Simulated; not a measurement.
# Electron–phonon scattering in LaPt2 (Fd-3m), part 2 of 3

How good a conductor is LaPt2 (Fd-3m) when only phonons scatter, and how much computing does the answer need?

DFT PBEsol, scalar-relativistic, plane waves, PAW; PAW set soft_1.

So far. Step 2 (Relaxation): The largest force is now zero by symmetry and the largest stress component 0.0033 GPa, small enough for phonons. The relaxed cell has a = 7.745 Å (conventional setting).

## Step 3: Coupling and resistivity: q 2×2×2, k 4×4×4, scattering 8×8×8

A first run on coarse meshes.

Input file input.yaml:

```yaml
crystal:
  lattice:
    - [0.0, 3.8726465488, 3.8726465488]
    - [3.8726465488, 0.0, 3.8726465488]
    - [3.8726465488, 3.8726465488, 0.0]
  atoms:
    - { symbol: La, position: [0.0, 0.0, 0.0] }
    - { symbol: La, position: [0.25, 0.25, 0.25] }
    - { symbol: Pt, position: [0.625, 0.625, 0.625] }
    - { symbol: Pt, position: [0.125, 0.625, 0.625] }
    - { symbol: Pt, position: [0.625, 0.625, 0.125] }
    - { symbol: Pt, position: [0.625, 0.125, 0.625] }
kpoints:
  mp_grid: { grid: [4, 4, 4] }
hamiltonian:
  xc: pbesol
  pseudopotentials: { kind: paw, paw: { folder: soft_1 }, xc_functional: pbe }
scf:
  occupations: { method: methfessel_paxton, width: 0.2 }
output:
  eigenvalues: true
phonons:
  method: dfpt
  qmesh: [2, 2, 2]
  temperatures: { t_max: 1000, t_step: 50 }
  qpath:
    path:
      - [[0.0, 0.0, 0.0], [0.5, 0.0, 0.5], [0.625, 0.25, 0.625]]
      - [[0.375, 0.375, 0.75], [0.0, 0.0, 0.0], [0.5, 0.5, 0.5], [0.5, 0.25, 0.75], [0.5, 0.0, 0.5]]
    npoints: 10
  electrical_resistivity:
    mesh: [8, 8, 8]
    temperatures: [20.0, 50.0, 80.0, 100.0, 150.0, 200.0, 273.0, 300.0, 400.0, 500.0, 600.0, 800.0]
  superconductivity: { mesh: [8, 8, 8], eliashberg_equations: false }
  electron_occupations: "off"
```

Command:

```sh
> dft run input.yaml --threads 8 --pin off --max-ram 20480MiB --backend cpu --events-out ev --progress --plain --runs-dir out
```

Numbers of over 12 decimals in the logs are rounded to 6 here.

The program printed:

```text
Warning: phonons: the dynamical matrix that this run interpolates holds no multipole term above the dipole-dipole one, and a site of this crystal is no centre of inversion, so its interpolated transverse optical and acoustic branches and sound speeds can stay off near Gamma, and the density of states and the thermodynamics with them. What a run solves at a wave vector of phonons.qpoints, Gamma apart, where the deck admits one, is free of this, and under fd what a larger phonons.supercell samples
[...]
Crystal: 6 atoms, lattice volume = 116.159 Å³
Basis set: ecut = 420 eV, 2229 PW (Γ), exchange–correlation on 80×80×80 points (8 copies of the dense FFT grid, shifted against one another)
Bands: 57, of which v1, the nominal top of the filled ones, is band 47 counted from 1 (46 counted from 0)
Symmetry: 48 space group operations
k-points: 8 of 64
[...]
SCF iter   1: F=—  HF=-61913.307870 eV  |F-HF|=—  |Δ(HF+E_count)|=         —  Δρ=6.89e-1  dr2=1.22e3  ethr=3.10e-3  ⟨swp⟩=4.0  Hψ=3366  notcnv=0
automatic band count: the SCF goes on with 67 bands, as 57 were too few: they end inside the smearing window of the response
[...]
SCF iter   2: F=—  HF=-61880.192137 eV  |F-HF|=—  |Δ(HF+E_count)|=    3.31e1  S|Δr|=    0.00e0  Δρ=3.46e-1  dr2=2.81e2  ethr=3.10e-3  ⟨swp⟩=2.9  Hψ=1124  notcnv=0  defer=33
[...]
SCF iter  15: F=-61870.859222 eV  HF=-61870.859222 eV  |F-HF|=1.46e-11  |Δ(HF+E_count)|=  2.91e-11  S|Δr|=    0.00e0  Δρ=1.33e-8  dr2=1.87e-13  ethr=1.00e-12  ⟨swp⟩=11.5  Hψ=2752  notcnv=0
SCF 1 converged in 15 iterations: F = -61870.859222 eV  dr2 = 1.87e-13
[...]
SCF iter   1: F=—  HF=-61870.859221 eV  |F-HF|=—  |Δ(HF+E_count)|=         —  Δρ=1.91e-7  dr2=2.79e-11  ethr=8.59e-8  ⟨swp⟩=4.9  Hψ=3488  notcnv=0
eigensolver tolerance schedule: the retry pair's looser diagonalisation over-reported the residual by 2889629.89 of it (diagonalisation noise at an unbounded share of the residual, at the tolerance the schedule requests for it); recorded, not acted on — ethr = c·dr2/N_el stays at c = 1.0e-1
[...]
SCF iter   2: F=—  HF=-61870.859222 eV  |F-HF|=—  |Δ(HF+E_count)|=   1.22e-6  S|Δr|=    0.00e0  Δρ=9.79e-8  dr2=8.35e-12  ethr=1.00e-12  ⟨swp⟩=5.0  Hψ=2508  notcnv=0
SCF iter   3: F=-61870.859222 eV  HF=-61870.859222 eV  |F-HF|=2.18e-11  |Δ(HF+E_count)|=  2.91e-11  S|Δr|=    0.00e0  Δρ=6.45e-8  dr2=3.25e-12  ethr=1.00e-12  ⟨swp⟩=1.4  Hψ=948  notcnv=0
SCF 2 converged in 3 iterations: F = -61870.859222 eV  dr2 = 3.25e-12
[...]
phonons: the bands overlap, so this run is a metal and interpolates without the dipole-dipole term. If the crystal is really an insulator or semiconductor, its LO-TO splitting is missing
NSCF: frozen V_eff on 8 k-points
[...]
DFPT response loops at q = (0, 0, 0) (fractional): preconditioner auto → Kerker (q_TF=auto, 2.634 Å⁻¹) (partly filled bands, converged f_vac=0.000); β = 1.00, the filter's whole step (`scf.mixing.beta` (0.50) is not read by the response loops under this deck's `scf.mixing.preconditioner`; to damp them name `kerker` or `kerker_dos`, under which they read `scf.mixing.beta`, and type it under 1.00, their step now; both keys bind the ground state too); Broyden in place of MSR1
[...]
Bands: 67, of which v1, the nominal top of the filled ones, is band 47 counted from 1 (46 counted from 0)
SCF iter   1: F=—  HF=-61913.307870 eV  |F-HF|=—  |Δ(HF+E_count)|=         —  Δρ=6.89e-1  dr2=1.22e3  ethr=3.10e-3  ⟨swp⟩=4.0  Hψ=1714  notcnv=0
[...]
SCF iter  15: F=-61870.859222 eV  HF=-61870.859222 eV  |F-HF|=0.00e0  |Δ(HF+E_count)|=  2.91e-11  S|Δr|=    0.00e0  Δρ=1.32e-8  dr2=1.84e-13  ethr=1.00e-12  ⟨swp⟩=3.9  Hψ=1225  notcnv=0
SCF 3 converged in 15 iterations: F = -61870.859222 eV  dr2 = 1.84e-13
[...]
SCF converged after 15 iterations
Stability not checked: this state was not tested for a lower state beside it, because cold or Methfessel-Paxton smearing, or corrected tetrahedra, fill the levels in a way that the test cannot read (fill_not_monotonic; see scf.lower_state_search)
Free energy (F): -61870.859222 eV
[...]
Internal energy: -61870.836494 eV  (E = F + TS)
E sigma→0 (E₀):  -61870.853540 eV
Entropy (-TS):   -0.022728 eV (-3.788 meV/atom)
Fermi energy:    19.492886 eV
[...]
--- Band table (eV; the first three rows and the last of 8) ---
  k-point 0: bands = [... 43 lower, 17.8879, 19.5140, 19.5140, 19.5140, 19.5640, 19.6194, 19.6194, 19.6194, ... 16 higher]
  k-point 1: bands = [... 43 lower, 17.8692, 17.8692, 19.1149, 19.3648, 19.3648, 19.6191, 20.2796, 20.2796, ... 16 higher]
  k-point 2: bands = [... 43 lower, 17.6795, 17.6795, 19.4778, 19.4778, 19.6188, 19.7262, 21.0555, 21.0555, ... 16 higher]
  k-point 7: bands = [... 43 lower, 17.0861, 17.9198, 17.9198, 19.5171, 19.5171, 20.6745, 20.6745, 20.9261, ... 16 higher]
--- Phonons (Γ-DFPT): 2 representative perturbations + reference (Σ response iterations 9) ---
  ASR residual: 5.164e-6 → 0.000e0 eV/Å²; symmetrization residual: 2.006e-7 eV/Å²
  ASR residual per site (eV/Å²): 1.12e-6 1.12e-6 5.16e-6 5.16e-6 5.16e-6 5.16e-6
  Γ frequencies (cm⁻¹): 0.00 0.00 0.00 53.71 53.71 53.71 93.84 93.84 93.84 100.52 100.52 100.52 114.87 114.87 151.18 151.18 151.18 207.36
--- Phonons (arbitrary-q DFPT): 3 irreducible q on the 2×2×2 mesh ---
  q = [0.0000, 0.0000, 0.0000] (star 1, of the zone-centre solve; hermiticity 4.40e-8, symmetrization 3.90e-12): -0.00 -0.00 -0.00 53.71 53.71 53.71 93.84 93.84 93.84 100.52 100.52 100.52 114.87 114.87 151.18 151.18 151.18 207.36
  q = [0.0000, 0.0000, -0.5000] (star 4, 4 solved perturbations in 108 linear systems a pass and spin channel, the states on 36 of 64 k-point pairs; hermiticity 2.34e-8, symmetrization 2.32e-12): 47.29 50.70 50.70 51.30 51.30 65.01 98.80 98.80 103.89 103.89 109.86 122.26 122.26 129.91 150.04 150.04 160.50 196.98
[...]
sum rule: each row above includes the acoustic sum rule's correction from the zone centre's row sums; it moved no ω² by more than (0.10 cm⁻¹)²
  mesh force constants: q→R imaginary residual 7.09e-18; ASR residual 5.164e-6 → 0.000e0 eV/Å²; symmetrization residual 5.773e-15 eV/Å²
  interpolated dispersion: 62 rows × 18 modes
  density of states and harmonic sums: on the 14×14×14 q-mesh, interpolated from the force constants of a 2×2×2 supercell (no non-analytic term)
  largest difference from the sums on the solved wave vectors: F 9.19e-2 eV, S 1.24e-4 and C_V 3.22e-5 eV/K
  zero-point energy: 0.115164 eV/cell   skipped modes (ω ≤ 0): 3   left out of the sums: 6.07e-5 of the cell's modes: C_V's classical limit lies that fraction below 3 k_B per atom; for a crystal, a wire or a layer, F and S can be off by more, and a phonons.interpolated_qmesh denser along its periods is the remedy for the sampling
--- Electrical resistivity: potentials and phonons of a 2×2×2 supercell ---
  scattering by harmonic phonons alone, with no dipole-dipole term; scattering by other electrons, impurities, surfaces and spin disorder is left out, and so is spin–orbit coupling
  the resistivity is that of a variational response, whose dependence on the energy is improved iteratively
  at the Fermi level of each mesh (of a tensor a third of its trace):
           mesh   spin    states/(eV spin)  plasma energy (eV)         λ      λ_tr    ħω_log (meV)
          8×8×8                     0.7506              2.8386    0.1909    0.1952           9.108
          4×4×4                     0.7138              2.7926    0.1577    0.1691           9.741
  resistivity on the deck's mesh, µΩ·cm:
     T (K)       trace/3  mesh converged            xx            yy            zz    lowest order   relaxation time
     20.00     2.4462e-1              no     2.4462e-1     2.4462e-1     2.4462e-1       3.8386e-1         2.4225e-1
     50.00      2.9616e0              no      2.9616e0      2.9616e0      2.9616e0        3.2283e0          2.8576e0
     80.00      6.3100e0              no      6.3100e0      6.3100e0      6.3100e0        6.5186e0          6.0892e0
    100.00      8.4760e0              no      8.4760e0      8.4760e0      8.4760e0        8.6728e0          8.1808e0
    150.00      1.3689e1              no      1.3689e1      1.3689e1      1.3689e1        1.3962e1          1.3218e1
    200.00      1.8838e1              no      1.8838e1      1.8838e1      1.8838e1        1.9318e1          1.8199e1
    273.00      2.6555e1              no      2.6555e1      2.6555e1      2.6555e1        2.7526e1          2.5675e1
    300.00      2.9509e1              no      2.9509e1      2.9509e1      2.9509e1        3.0712e1          2.8535e1
    400.00      4.0738e1              no      4.0738e1      4.0738e1      4.0738e1        4.3066e1          3.9440e1
    500.00      5.2568e1              no      5.2568e1      5.2568e1      5.2568e1        5.6301e1          5.0951e1
    600.00      6.4587e1              no      6.4587e1      6.4587e1      6.4587e1        7.0303e1          6.2665e1
    800.00      8.9734e1              no      8.9734e1      8.9734e1      8.9734e1        1.0025e2          8.7225e1
  mean free path at 20 K (of a tensor a third of its trace): 1707 nm by what each carries, 1271 by the Fermi surface alone
  Hall coefficient in a weak field at 20 K (a third of the trace): 2.081e-9 m³/C (how far it moves between the two finest meshes is not known); by each state's relaxation time: 2.065e-9 m³/C; by a constant relaxation time: 1.423e-9 m³/C
[...]
the resistivity times a path that all electrons share, by the Fermi surface of the deck's mesh alone (a third of the trace): 3.110e-15 Ω·m²
  not converged in the mesh (λ; λ_tr; the resistivity at 20 K by 9.16 %; the resistivity at 50 K by 84.35 %; the resistivity at 80 K by 77.63 %; the resistivity at 100 K by 70.50 %; the resistivity at 150 K by 70.15 %; the resistivity at 200 K by 55.59 %; the resistivity at 273 K by 46.27 %; the resistivity at 300 K by 40.30 %; the resistivity at 400 K by 34.24 %; the resistivity at 500 K by 25.75 %; the resistivity  [...]
  vibrations of 8 cells: unjudged by the run; compare a larger repeat
  the changes of the potential over all sites missed a rigid shift's by 0.00 % (the site terms' by 0.03 %)
  between the force constants' wavevectors the phonons are obtained by Fourier interpolation alone: phonons.electron_occupations is off
--- Superconductivity: potentials and phonons of a 2×2×2 supercell ---
  pairing by harmonic phonons, in the closed forms alone; spin fluctuations are left out, and so is spin–orbit coupling
           mesh         λ    ħω_log (meV)  μ* declared at (meV)
          8×8×8    0.1909           9.108               10.655
          4×4×4    0.1577           9.741               11.239
  λ by the species' shares of the modes' patterns: La 0.0824, Pt 0.1086
  transition temperature on the deck's mesh (K), isotropic and anisotropic, restricted to the Fermi surface (FSR) and over the full bandwidth (FBW), and the last with the density of states resolved in a narrower window:
        μ*   McMillan   Allen–Dynes      iso. FSR      iso. FBW    aniso. FSR    aniso. FBW  narrow window
      0.08      0.000         0.000             -             -             -             -              -
      0.10      0.000         0.000             -             -             -             -              -
      0.12      0.000         0.000             -             -             -             -              -
      0.13      0.000         0.000             -             -             -             -              -
      0.14      0.000         0.000             -             -             -             -              -
      0.16      0.000         0.000             -             -             -             -              -
      0.20          -             -             -             -             -             -              -
  not judged without the Eliashberg equations: between neighbouring meshes, the two finest first, λ moves by 17.41 %
  vibrations of 8 cells: unjudged by the run; compare a larger repeat
[...]
```

Run time: 99 s. Hardware: 8 threads of Arm Neoverse V1, shared host; peak memory 1.4 GiB.

The column dr2 measures how far the density is from self-consistency, as an energy; F and HF (Harris–Foulkes) agree once it is small.

This step gave:

```yaml
zero_point_energy: 0.1152 eV/cell
share_of_imaginary_modes_in_the_plain_interpolation_between_solved_wavevectors: 0
highest_frequency_solved_or_plainly_interpolated: 207.4 cm⁻¹
debye_temperature_second_moment: 206 K
resistivity_at_300_k: 29.51 μΩ cm
coupling_constant_lambda: 0.1909
density_of_states_at_the_fermi_level: 0.7506 states/eV a spin and cell
log_mean_phonon_energy_omega_log: 9.108 meV
transport_coupling_constant_lambda_tr: 0.1952, 0.1952, 0.1952 (xx, yy, zz)
drude_plasma_energy: 2.839, 2.839, 2.839 eV (xx, yy, zz)
resistivity_times_mean_free_path: 31.1, 31.1, 31.1 × 10⁻¹⁶ Ω m² (xx, yy, zz)
second_moment_phonon_energy_omega: 10.65 meV
```

Phonon-limited, linearised Boltzmann equation on a 8x8x8 mesh. Resistivity, along x against temperature:

| temperature (K) | resistivity, along x (μΩ cm) |
| --- | --- |
| 20 | 0.245 |
| 50 | 2.96 |
| 80 | 6.31 |
| 100 | 8.48 |
| 150 | 13.7 |
| 200 | 18.8 |
| 273 | 26.6 |
| 300 | 29.5 |
| 400 | 40.7 |
| 500 | 52.6 |
| 600 | 64.6 |
| 800 | 89.7 |

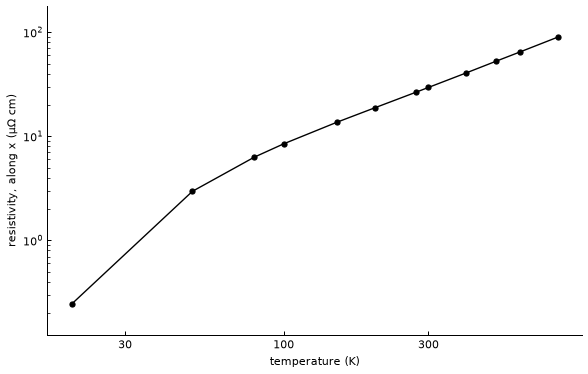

Resistivity, along x, plotted against temperature.

By its own test the run is not converged in the mesh. λ = 0.191 and 29.5 μΩ cm at 300 K. The run's own test puts 40 % between its two finest meshes on the component of the resistivity at 300 K that moves most, so it is not converged. By the run's own test λ moves by 17 % between its two finest scattering meshes.

## Step 4: Coupling and resistivity: q 2×2×2, k 6×6×6, scattering 8×8×8

The next rung changes the k mesh of the density and its response; the phonon self-energy between the q points, now taken in.

Edit input.yaml of step 3 so:

```diff
@@ -13,3 +13,3 @@
 kpoints:
-  mp_grid: { grid: [4, 4, 4] }
+  mp_grid: { grid: [6, 6, 6] }
 hamiltonian:
@@ -33,3 +33,2 @@
     temperatures: [20.0, 50.0, 80.0, 100.0, 150.0, 200.0, 273.0, 300.0, 400.0, 500.0, 600.0, 800.0]
-  superconductivity: { mesh: [8, 8, 8], eliashberg_equations: false }
-  electron_occupations: "off"
+  superconductivity: { mesh: [8, 8, 8] }
```

The program printed:

```text
[...]
Crystal: 6 atoms, lattice volume = 116.159 Å³
Basis set: ecut = 420 eV, 2229 PW (Γ), exchange–correlation on 80×80×80 points (8 copies of the dense FFT grid, shifted against one another)
Bands: 57, of which v1, the nominal top of the filled ones, is band 47 counted from 1 (46 counted from 0)
Symmetry: 48 space group operations
k-points: 16 of 216
[...]
not converged in the mesh (λ, the transition temperature): between neighbouring meshes, the two finest first, λ moves by 8201.69 % and the anisotropic transition temperature over the full bandwidth at μ* = 0.13 by (not known); converged means that the two finest part by at most 2.00 % and 5.00 %
  vibrations of 8 cells: unjudged by the run; compare a larger repeat
[...]
[key lines of the parts left out:]
SCF converged after 14 iterations
Free energy (F): -61870.916265 eV
Fermi energy:    19.487902 eV
```

Elapsed: 6.7 min, on 8 threads; peak memory 8.4 GiB; 50 min of CPU time.

This step gave:

- zero point energy: 0.1182 eV/cell
- highest frequency, solved or plainly interpolated: 207.9 cm⁻¹
- Debye temperature (second moment): 212 K
- resistivity at 300 K: 27.15 μΩ cm
- coupling constant λ: 0.1717
- density of states at the Fermi level: 0.7838 states/eV a spin and cell
- log mean phonon energy ħω_log: 10.12 meV
- transport coupling constant λ_tr: 0.1765, 0.1765, 0.1765 (xx, yy, zz)
- Drude plasma energy: 2.847, 2.847, 2.847 eV (xx, yy, zz)
- resistivity times mean free path: 30.38, 30.38, 30.38 × 10⁻¹⁶ Ω m² (xx, yy, zz)
- second-moment phonon energy ħω₂: 11.59 meV

By its own test the run is not converged in the mesh. λ = 0.172 and 27.1 μΩ cm at 300 K, against 0.191 and 29.5 in the run with q 2×2×2, k 4×4×4, scattering 8×8×8 (-10.1 % and -8.0 %). The run's own test puts 34 % between its two finest meshes on the component of the resistivity at 300 K that moves most, more than that change; on the next coarser mesh the mean ρ changes by -11.9 % between the two runs, against -8.0 % on the finest. By the run's own test λ moves by 8202 % between its two finest scattering meshes.

## Step 5: Coupling and resistivity: scattering mesh 12×12×12

The next rung changes the scattering mesh, which samples the Fermi surface.

Edit input.yaml of step 4 so:

```diff
@@ -31,4 +31,4 @@
   electrical_resistivity:
-    mesh: [8, 8, 8]
+    mesh: [12, 12, 12]
     temperatures: [20.0, 50.0, 80.0, 100.0, 150.0, 200.0, 273.0, 300.0, 400.0, 500.0, 600.0, 800.0]
-  superconductivity: { mesh: [8, 8, 8] }
+  superconductivity: { mesh: [12, 12, 12] }
```

The program printed:

```text
[...]
Crystal: 6 atoms, lattice volume = 116.159 Å³
Basis set: ecut = 420 eV, 2229 PW (Γ), exchange–correlation on 80×80×80 points (8 copies of the dense FFT grid, shifted against one another)
Bands: 57, of which v1, the nominal top of the filled ones, is band 47 counted from 1 (46 counted from 0)
Symmetry: 48 space group operations
k-points: 16 of 216
[...]
none_found: no transition down to 0.1 K
[...]
not converged in the mesh (λ): between neighbouring meshes, the two finest first, λ moves by 24.26 % and 290.24 % and the anisotropic transition temperature over the full bandwidth at μ* = 0.13 by nothing (neither mesh has one) and (not known); converged means that the two finest part by at most 2.00 % and 5.00 %
  vibrations of 8 cells: unjudged by the run; compare a larger repeat
[...]
[key lines of the parts left out:]
SCF converged after 14 iterations
Free energy (F): -61870.916265 eV
Fermi energy:    19.487902 eV
```

The job ended after 7.2 min (8 threads; peak memory 8.3 GiB; 54 min of CPU time).

Numbers from this step:

- resistivity at 300 K: 28.1 μΩ cm
- coupling constant λ: 0.1968
- density of states at the Fermi level: 0.9211 states/eV a spin and cell
- log mean phonon energy ħω_log: 10.22 meV
- transport coupling constant λ_tr: 0.2039, 0.2039, 0.2039 (xx, yy, zz)
- Drude plasma energy: 2.95, 2.95, 2.95 eV (xx, yy, zz)
- resistivity times mean free path: 26.62, 26.62, 26.62 × 10⁻¹⁶ Ω m² (xx, yy, zz)
- second-moment phonon energy ħω₂: 11.70 meV

[end of part 2 of 3]

[Logs are printed without paths, hosts, clocks, repeated set-up lines and the standing remarks that a program may print on its own settings, such as how far it seeks lower states.]

[Hosts, paths, dates, database ids (printed as entryN), source tags and the programs' standing remarks are cut or masked in the printed files.]
